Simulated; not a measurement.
# GdIn₃: density of states by spin

GdIn₃, cubic, space group Pm3̄m (No. 221), with a = 4.639 Å. An LDA+U calculation by the program (a plane-wave cutoff of 420 eV and 8 × 8 × 8 k-points); the density of states was taken on 12 × 12 × 12 k-points. An effective U acts on Gd f (6 eV). Moments: Gd 7.1 μB, on a single atom of the cell. Other orders can lie lower.

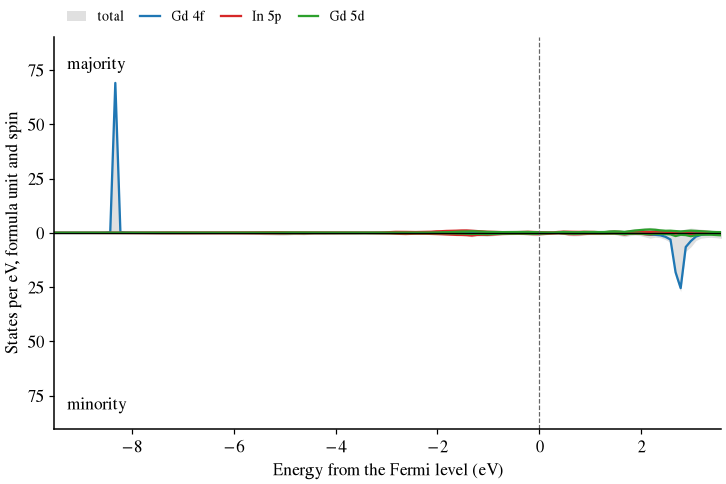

The net spin moment, the surplus of filled majority states, is 7.15 μB per formula unit. At the Fermi level the two spins have 0.71 (majority) and 1.2 (minority) states per eV and formula unit. Minority states prevail there.

Spin–orbit coupling is left out; with In it would split and shift some states. Whether GdIn₃ takes this structure at room conditions isn't tested here.

Cost of the run (SCF, bands and DOS, LDA+U, spin-polarised, GdIn3, 4 atoms, k-mesh 8×8×8, cutoff 420 eV, dense mesh 12×12×12): 23 s of wall time on 4 threads of AMD EPYC 7B13 (Zen 3), shared host.
